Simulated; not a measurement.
**Single-point calculation of CHF₂ (charge −1)**

System: CHF₂, charge −1.
Method: RKS r2SCAN-D4/def2-TZVPPD.

The geometry comes from this level: PBE0-D4/def2-TZVPD.

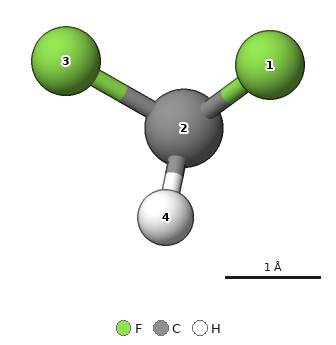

The structure as given in the input (ball-and-stick view, seen at a tilt; atoms are numbered from 1 in the order of the input). Bond lengths as drawn: C–F 1.45 Å and C–H 1.12 Å.

## Input
```yaml
crystal:
  periodic: [false, false, false]
  atoms:
    - {symbol: F, position_ang: [-0.093374, 0.492590, 1.234529]}
    - {symbol: C, position_ang: [-0.486320, 0.109950, -0.112909]}
    - {symbol: F, position_ang: [0.120099, -1.208728, -0.211660]}
    - {symbol: H, position_ang: [0.266434, 0.700378, -0.696381]}
basis:
  gaussian: {orbitals: "def2-TZVPPD.json"}
total_charge: -1
hamiltonian: {xc: r2scan, dispersion: d4}
```

Launched with:
```bash
dft run in.yaml --threads 2 --pin off --events-out ev --progress --plain --max-ram 4352MiB
```

## What the program printed
```
Functional definition: r2SCAN
  name "r2SCAN"
  cite "Furness, Kaplan, Ning, Perdew & Sun, J. Phys. Chem. Lett. 11, 8208 (2020) doi:10.1021/acs.jpclett.0c02405"
  cite "Furness, Kaplan, Ning, Perdew & Sun, J. Phys. Chem. Lett. 11, 9248 (2020) doi:10.1021/acs.jpclett.0c03077"
  parent r2scan
  parameter k0 = 0.174
  parameter k1 = 0.065
  parameter a1 = 4.9479
  exchange = r2scan_x(k0 = k0, k1 = k1, a1 = a1)
  correlation = r2scan_c
627 factors; their error is unknown
mean field evaluation 1: about -6481.9577 eV, gradient 4.6e1 eV
mean field evaluation 2: about -6475.4408 eV, gradient 8.2e1 eV
mean field evaluation 4: about -6485.4903 eV, gradient 2.6e0 eV
mean field evaluation 8: about -6485.5096 eV, gradient 3.2e-2 eV
mean field evaluation 16: about -6485.4964 eV, gradient 1.6e-4 eV
mean field -6485.49641852 eV, -238.3375973531 hartree, gradient 9.5e-6 eV, S^2 0.000000; 0 other end points of the search recorded, 0 dependent functions left out
reference -6485.49643147 eV, -238.3375978291 hartree; 13, 13 occupied and 121, 121 virtual orbitals, 627 factors
Total energy: -6485.50538990 eV, -238.3379270454 hartree
```

## Summary

| quantity | value |
| --- | --- |
| outcome | converged |
| total energy | −6485.5054 eV |
| mean-field energy | −6485.4964 eV |
| dispersion energy | −0.0090 eV |
| SCF solution under orbital rotations | stable |
| hardware | 2 threads of AMD EPYC, 23 GiB of memory available, shared host |
| wall time | 1.6 s (CPU time 2.8 s) |
| peak memory | 0.14 GiB |
